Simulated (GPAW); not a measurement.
## A GW run on Bi2Te3 (Tellurobismuthite) in GPAW, with inputs changed

Aim: change inputs of a GW run on Bi2Te3 (Tellurobismuthite) and see what moves.

Main program and level: GPAW 26.7.0; LDA and many-body steps on it, plane waves.

### Step 1. The structure

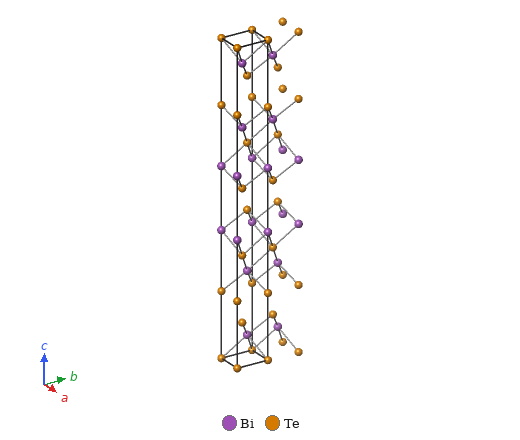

Start, viewed slightly off an axis; bismuth purple, tellurium orange. 1×2×1 cells are drawn. This picture shows the conventional cell, with its axes. Bonds to atoms that aren't drawn are left out. Some periodic images of atoms are drawn too.

Coordinates:

```xyz
5
Lattice="2.1930 1.2661 10.1657 -2.1930 1.2661 10.1657 0.0000 -2.5323 10.1657" Properties=species:S:1:pos:R:3 pbc="T T T"
Bi    0.0000    0.0000   12.1988
Bi    0.0000    0.0000   18.2982
Te    0.0000    0.0000    0.0000
Te    0.0000    0.0000    6.3891
Te    0.0000    0.0000   24.1079
```

The cell and positions come from the Crystallography Open Database and are kept as given unless a step says otherwise. Spin-orbit coupling is left out unless a step names it.

### Step 2. Base

This step: GPAW 26.7.0; G0W0 on LDA, plane waves, PAW.

G0W0 replaces the xc potential by the self-energy, built once from these orbitals. Only a window of levels is corrected, while the sums run over the empty bands that the input names.

The input, run.py:

```python
import json
import numpy as np
from gpaw.mpi import world
from gpaw.response.g0w0 import G0W0

gw = G0W0('full.gpw',
    filename='gw',
    kpts=[0],
    bands=(22, 26),
    ecut=39,
    nbands=93,
    integrate_gamma='WS',
    ppa=True)
gw.calculate()
res = {mode: {k: v for k, v in r.items() if k != 'sigma_eskwn'}
       for mode, r in gw.all_results.items()}

if world.rank == 0:
    with open('result.json', 'w') as f:
        json.dump(res, f, default=lambda x: x.tolist())
```

Started as:

```
mpirun -n 4 gpaw python run.py
```

Numbers of over 12 decimals in the logs are rounded to 6 here.

The log of the run:

```text
Using integrator: PointIntegrator
FrequencyGridDescriptor(from 0.000+0.000j to 0.000+27.211j eV, 2 points)
Nonperiodic BCs:  [False False False]
Using integrator: PointIntegrator
FrequencyGridDescriptor(from 0.000+0.000j to 0.000+27.211j eV, 2 points)
Nonperiodic BCs:  [False False False]
  ___  _ _ _
 |   || | | |
 | | || | | |
 |__ ||_____|
 |___|

BZ k-points: Symmetries present (total): 12

  [... matrices ...]
64 k-points: 4 x 4 x 4 Monkhorst-Pack grid + [1/8,1/8,1/8]
13 k-points in the irreducible part of the Brillouin zone
       k-points in crystal coordinates                weights
   0:     0.00000000    0.00000000    0.00000000          1/64
   1:     0.25000000    0.00000000   -0.25000000          6/64
   2:     0.25000000    0.00000000    0.00000000          6/64
   3:     0.25000000    0.25000000   -0.25000000          6/64
   4:     0.25000000    0.25000000    0.00000000          6/64
   5:     0.25000000    0.25000000    0.25000000          2/64
   6:     0.50000000    0.00000000    0.00000000          3/64
   7:     0.50000000    0.25000000   -0.25000000          6/64
   8:     0.50000000    0.25000000    0.00000000         12/64
   9:     0.50000000    0.25000000    0.25000000          6/64
          ...
  12:     0.50000000    0.50000000    0.50000000          1/64

Distributing spins, k-points and bands (1 x 1 x 4) over 4 processes
Number of blocks: 1

Quasi particle states:
k-points (IBZ indices): [0]
Band range: (22, 26)
  [... matrices ...]
Computational parameters:
Plane wave cut-off: 39 eV
Number of bands: 93
Coulomb cutoff: None
Broadening: 0.1 eV

fxc modes: GW
Kernel: RPA
Using Godby-Needs plasmon-pole approximation:
  Fitting energy: i*E0, E0 = 1.000 Hartree
Summing all q:

Calculating screened Coulomb potential
No Coulomb truncation
FrequencyGridDescriptor(from 0.000+0.000j to 0.000+27.211j eV, 2 points)
Removing empty qpoint cache files...

Calculating chi0 body with:
    Ground state adapter containing:
    Number of spins: 1
    Number of kpoints: 64
    Number of irreducible kpoints: 13
    Number of completely occupied states: 24
    Number of partially occupied states: 24
    Occupied states memory: 57.6650390625 M / cpu

    Linear response parametrization:
    q_c: [0.0, 0.0, 0.0]
    Number of frequency points: 2
    Planewave cutoff: 39.0
    Number of bands: 93
    Number of planewaves: 95
    Broadening (eta): 1e-06
    comm.size: 4
    kncomm.size: 4
    blockcomm.size: 1

    Memory estimate of potentially large arrays:
        chi0_wGG: 0.275421 M / cpu
Integrating chi0 body.

Symmetries of q_c:
    Direct symmetries (Uq -> q): 12
    Indirect symmetries (TUq -> q): 0
In total 12 allowed symmetries.

  [... matrices ...]
13 groups of equivalent kpoints. 79.6875% reduction.

Integral kind: response function
Integrating chi0 head and wings.

Symmetries of q_c:
    Direct symmetries (Uq -> q): 12
    Indirect symmetries (TUq -> q): 0
In total 12 allowed symmetries.

  [... matrices ...]
13 groups of equivalent kpoints. 79.6875% reduction.

Integral kind: response function wings

Calculating chi0 body with:
    Ground state adapter containing:
    Number of spins: 1
    Number of kpoints: 64
    Number of irreducible kpoints: 13
    Number of completely occupied states: 24
    Number of partially occupied states: 24
    Occupied states memory: 57.6650390625 M / cpu

[... the further q-points ...]

Results:
f:      Occupation numbers
eps:     KS-eigenvalues [eV]
vxc:     KS vxc [eV]
exx:     Exact exchange [eV]
sigma:   Self-energies [eV]
dsigma:  Self-energy derivatives
Z:       Renormalization factors
qp:      QP-energies [eV]

k-point 0 (0): (0.000, 0.000, 0.000)                GW
band       f     eps     vxc     exx   sigma  dsigma       Z      qp
                                                                   GW
  22   1.000   4.805 -14.255 -15.287   1.711  -0.283   0.779   5.333
  23   1.000   5.661 -14.710 -14.564   0.827  -0.270   0.788   6.427
  24   0.000   5.844 -13.244 -10.083  -2.120  -0.255   0.797   6.673
  25   0.000   6.267 -13.244 -10.110  -2.138  -0.264   0.791   7.055
```

Elapsed: 12 min, on 4 MPI ranks of Arm Neoverse V1, shared host; peak memory 5.9 GiB.

This step gave:

* G0W0 gap on the points computed: 0.2454 eV
* least direct G0W0 gap on the computed points: 0.2454 eV
* Z at the valence top: 0.7876
* Z at the conduction bottom: 0.7965
* starting gap on the mesh: 0.1822 eV
* k of the valence top: 0, 0, 0
* k of the conduction bottom: 0, 0, 0

The gap on the mesh goes from 0.18 eV to 0.25 eV, a correction of +0.06 eV.

### Step 3. Point outside the list

Edit run.py of step 2 so:

```diff
@@ -7,6 +7,6 @@
     filename='gw',
-    kpts=[0],
+    kpts=[18],
     bands=(22, 26),
-    ecut=39,
-    nbands=93,
+    ecut=52,
+    nbands=144,
     integrate_gamma='WS',
```

Started as:

```
mpirun -n 4 gpaw python run.py
```

The log of the run:

```text
Using integrator: PointIntegrator
FrequencyGridDescriptor(from 0.000+0.000j to 0.000+27.211j eV, 2 points)
Nonperiodic BCs:  [False False False]
Using integrator: PointIntegrator
FrequencyGridDescriptor(from 0.000+0.000j to 0.000+27.211j eV, 2 points)
Nonperiodic BCs:  [False False False]
  ___  _ _ _
 |   || | | |
 | | || | | |
 |__ ||_____|
 |___|

--- the script ended with ---
IndexError: index 18 is out of bounds for axis 0 with size 13
```

It took 12 s on 4 MPI ranks; peak memory 0.91 GiB.

The run stopped with an error after 12 s.

The program's words: IndexError: index 18 is out of bounds for axis 0 with size 13

The fault put into this input: point outside the list.

### Step 4. Side by side

Times are wall times on 4 MPI ranks of Arm Neoverse V1, shared host, good to a factor of about two.

```tsv
run	mesh	bands	screening cutoff (eV)	DFT gap (eV)	gap on the mesh (eV)	direct (eV)	time
base	4×4×4	93	39	0.182	0.245	0.245	12 min
```

### Step 5. Outcome

```json
{
 "base": "0.245 eV",
 "known limits": "not at the basis limit; model gap, bands may invert with spin-orbit coupling; no spin-orbit coupling"
}
```

**Reading.** Bands and cutoff are finite, so the gap is not at the basis limit. The miss can reach some tenths of an eV and take either sign; the mesh is an error of its own. These stock PAW sets were not made for GW; the filled d or f shell of Te lies in the frozen core, which bears on start and correction. In the G0W0 run levels were corrected at 1 k point alone, so a gap called «on the mesh» is the least over those, and an edge elsewhere would be missed. Mesh or cutoff lie under what a gap needs, so these runs test behaviour and cost; their gaps are not to be quoted. Where an edge is built on 6p states of lead, bismuth or thallium, scalar-relativistic gaps usually stand too wide, by a few tenths to over one eV. With atoms this heavy and so narrow a gap, spin-orbit coupling can invert the bands. These scalar-relativistic gaps are then model values, not to be set against experiment, and a spin-orbit change taken from DFT can't simply be added.

[Paths, hosts, dates, memory and timing lines, banners, echoed tables and standing remarks are left out of the program output.]

[Logs are printed without paths, hosts, clocks, repeated set-up lines and the standing remarks that a program may print on its own settings, such as how far it seeks lower states.]

[Runs of the session that timed out or met a known fault of the program may be left out.]

[Hosts, paths, dates, database ids (printed as entryN), source tags and the programs' standing remarks are cut or masked in the printed files.]
